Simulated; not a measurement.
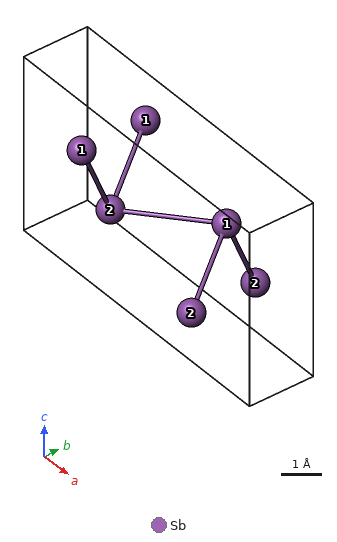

Fig. 1: The input geometry (ball-and-stick view of the cell 2 times as large as that of the calculation, set on its symmetry axes, seen slightly off an axis; atoms are numbered from 1 in the order of the input). An atom can appear more than once, as a periodic image.

## Single-point calculation, with input and output: Sb

The run: single-point calculation of Sb (C2/m, 2 atoms in the cell). Method and program: DFT, PBE, PAW with the program's default frozen-core files, scalar-relativistic, no spin polarisation.

The structure derives from an entry of the Crystallography Open Database. It belongs to a series of runs on one base structure; here: shortest bond scaled by 1.1, PAW files. Figures and captions count atoms from 1; the log counts them from 0 in places.

**Input**
```yaml
crystal:
  lattice:
    - [2.1542, 1.2437279499, 3.758]
    - [-2.1542, 1.2437279499, 3.758]
    - [0.0, -2.4874558998, 3.758]
  atoms:
    - { symbol: Sb, position: [0.256839, 0.256839, 0.206839] }
    - { symbol: Sb, position: [0.743161, 0.743161, 0.793161] }
kpoints:
  mp_grid: { grid: [9, 9, 9] }
scf:
  occupations: { method: fermi_dirac, width: 0.05 }
hamiltonian:
  xc: pbe
  pseudopotentials: { kind: paw }
output:
  forces: true
  stress: true
  eigenvalues: true
  populations: true
```

Run as:
```bash
dft run input.yaml --threads 1 --pin off --max-ram 2048MiB --backend cpu --events-out ev --progress --plain --runs-dir out
```

**What the program printed**
```
Engine: dft, aarch64-unknown-linux-gnu
Pseudopotentials: kind: paw
Pseudopotential: Sb, paw, valence charge 15, recommended cutoff 420 eV (normal), Sb.paw
Functional definition: PBE
  parameter kappa = 0.804
  parameter beta = 0.06672455060314922
  exchange = pbe_x(kappa = kappa, mu = beta*pi^2/3)
  correlation = pbe_c(beta = beta)
Crystal: 2 atoms, lattice volume = 60.411 Å³
Basis set: ecut = 420 eV, 1195 PW (Γ), exchange–correlation on 64×64×64 points (8 copies of the dense FFT grid, shifted against one another)
Bands: 19, of which v1, the nominal top of the filled ones, is band 15 counted from 1 (14 counted from 0)
Symmetry: 4 space group operations
Space group: C2/m (ITA 12), of the structure as read, at distance tolerance 3.9e-5 Å
k-points: 205 of 729
Non-local potential: Sb, projectors of the file, l = 0: 2, l = 1: 2, l = 2: 2, l = 3: 2
PAW form: soft (Blöchl's): semilocal exchange-correlation on the pseudo side does not see the compensation charge
PAW one-centre angular grid: Sb, 590 points (default); XC on 64 Gauss nodes
Initial density: superposition of atomic densities (neutral atoms: chi_scale 0, normalization atom), corrected by the library's trained network
Initial wavefunctions: pseudopotential atomic-orbital guess
Functional: x = pbe(κ = 0.804, μ = 0.2195149727645171), c = pbe(β = 0.06672455060314922)
SCF iter   1: F=—  HF=-12968.929175 eV  |F-HF|=—  |Δ(HF+E_count)|=         —  Δρ=1.49e-3  dr2=1.39e-3  ethr=1.77e-3  ⟨swp⟩=6.3  Hψ=20508  notcnv=0
preconditioner: auto → Kerker (q_TF=auto, 2.428 Å⁻¹)  [metal: Δε(μ)=0.009 eV  Ē_g=8.624 eV  σ=0.050 eV  W_gap=0.05  n_scr=14 (ndim 8)  ℏωp=15.1 eV  f_vac=0.001  D(μ)=0.30/eV (n_scr^D=0)]
SCF iter   2: F=—  HF=-12968.927682 eV  |F-HF|=—  |Δ(HF+E_count)|=   1.49e-3  Δρ=8.53e-4  dr2=4.02e-4  ethr=4.62e-6  ⟨swp⟩=2.4  Hψ=8741  notcnv=0
SCF iter   3: F=—  HF=-12968.927751 eV  |F-HF|=—  |Δ(HF+E_count)|=   6.95e-5  Δρ=3.12e-4  dr2=5.78e-5  ethr=1.34e-6  ⟨swp⟩=3.0  Hψ=7007  notcnv=0
SCF iter   4: F=—  HF=-12968.927751 eV  |F-HF|=—  |Δ(HF+E_count)|=   1.04e-7  Δρ=1.19e-4  dr2=9.86e-6  ethr=1.93e-7  ⟨swp⟩=2.0  Hψ=5041  notcnv=0
SCF iter   5: F=—  HF=-12968.927751 eV  |F-HF|=—  |Δ(HF+E_count)|=   2.05e-7  Δρ=2.63e-5  dr2=6.00e-7  ethr=3.29e-8  ⟨swp⟩=2.0  Hψ=6971  notcnv=0
SCF iter   6: F=-12968.927752 eV  HF=-12968.927752 eV  |F-HF|=6.67e-9  |Δ(HF+E_count)|=   3.19e-7  Δρ=9.88e-6  dr2=4.21e-8  ethr=3.33e-10  ⟨swp⟩=6.1  Hψ=18187  notcnv=0
SCF 1 converged in 6 iterations: F = -12968.927752 eV  dr2 = 4.21e-8
  greatest PAW one-centre occupation: 0.996 electrons in one spin orbital (limit 2), on the Sb atom at site 1 (counted from 0), in its partial waves of l = 2
```

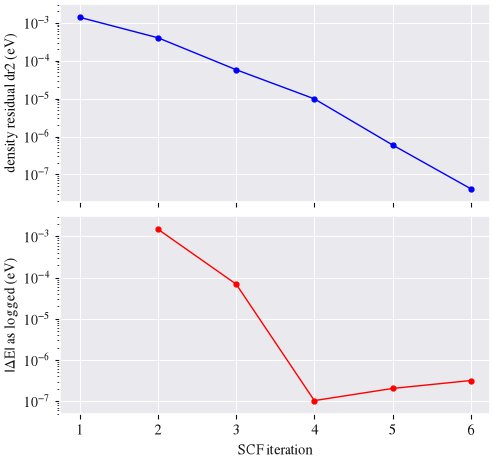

Fig. 2: Convergence of the self-consistent field: density residual dr2 and size of the energy change against the SCF iteration. The residual falls at every step.

```
SCF converged after 6 iterations
Free energy (F): -12968.927752 eV
Harris-Foulkes:  -12968.927752 eV  (|F-HF|=6.67e-9)
Internal energy: -12968.925099 eV  (E = F + TS)
E sigma→0 (E₀):  -12968.926425 eV
Entropy (-TS):   -0.002652 eV (-1.326 meV/atom)
Fermi energy:    9.860817 eV
--- Per-component energies (eV) ---
  E_band       = -338.629622
  E_kinetic    = 413.812521
  E_local      = -3183.432573  (includes V_loc(G=0)·N_el)
  E_nonlocal   = 724.280565
  E_hartree    = 1443.852575
  E_xc         = -276.902607
  E_vxc        = -192.512830  (∫ρ·V_xc dr)
  E_paw        = -9150.498882  (= ΣΔE_a)
  E_vpaw       = -988.488227  (= ΣTr[D̂ρ^β])
  E_aug_tail   = -0.000003  (compensation charges beyond the density's cutoff)
  E_ewald      = -2940.036695
  E_smearing   = -0.002652  (= −TS)
  E_closure    = 0.000000  (closes the sum)
  Σ components = -12968.927752   (vs F -12968.927752, Δ=0.00e0)
--- Forces (eV/Å), atoms counted from 1 ---
  atom   1  Sb     0.00000000    -0.18265895     0.02605902
  atom   2  Sb     0.00000000     0.18265895    -0.02605902
  max |Σ_I F_I| component: 2.78e-17 eV/Å
--- Stress (GPa, compression-positive) ---
        2.417000       0.000000       0.000000
        0.000000       2.945158      -1.380638
        0.000000      -1.380638       0.366198
  P = ⅓ Tr σ = 1.9095 GPa (19.095 kbar)
--- Band table (eV; the first three rows and the last of 205) ---
  k-point 0: bands = ["-19.3898", "-19.3588", "-19.2966", "-19.2882", "-19.2649", "-19.1852", "-19.1846", "-19.1780", "-19.1125", "-19.0995", "-2.5962", "5.2321", "7.7479", "8.2123", "8.6726", "12.2945", "12.6848", "13.0633", "14.8707"]
  k-point 1: bands = ["-19.3848", "-19.3530", "-19.2945", "-19.2856", "-19.2626", "-19.1871", "-19.1865", "-19.1797", "-19.1187", "-19.1048", "-2.4668", "4.7133", "7.8445", "8.2066", "8.7803", "12.0471", "12.3152", "12.5562", "14.8608"]
  k-point 2: bands = ["-19.3712", "-19.3368", "-19.2890", "-19.2786", "-19.2560", "-19.1923", "-19.1922", "-19.1842", "-19.1362", "-19.1189", "-2.0860", "3.5745", "8.0016", "8.2136", "8.9542", "11.3175", "11.5874", "11.6211", "14.9848"]
  k-point 204: bands = ["-19.3418", "-19.2758", "-19.2722", "-19.2538", "-19.2536", "-19.2181", "-19.2118", "-19.1920", "-19.1852", "-19.1501", "-0.6331", "0.6747", "7.2831", "8.7117", "9.1493", "10.7977", "11.2926", "12.4812", "16.6691"]
--- Löwdin populations: 2 sites ---
  site symbol       q [e]
     0     Sb     14.9648
     1     Sb     14.9648
  spilling = 0.002350 (of n_electrons = 30.000000)
```

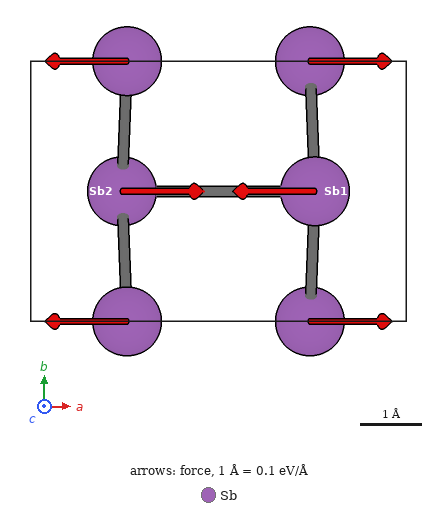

Fig. 3: Forces on the atoms as red arrows (ball-and-stick view of the cell 2 times as large as that of the calculation, set on its symmetry axes, along the c axis; atoms are numbered from 1 in the order of the input). The largest act on Sb1, Sb2 (0.18 eV/Å). The geometry is not a stationary point of this energy.

**Summary**

```csv
quantity,value
outcome,converged
space group (tolerance 0.01 Å),C2/m (12)
electrons treated,30
free energy,−12968.9278 eV
Fermi energy,9.861 eV
pressure,1.91 GPa
largest force (length of the vector),0.185 eV/Å
hardware,"1 thread of Arm Neoverse V2, 112 GiB of memory available, shared host"
wall time,13 s
peak memory,0.44 GiB
```
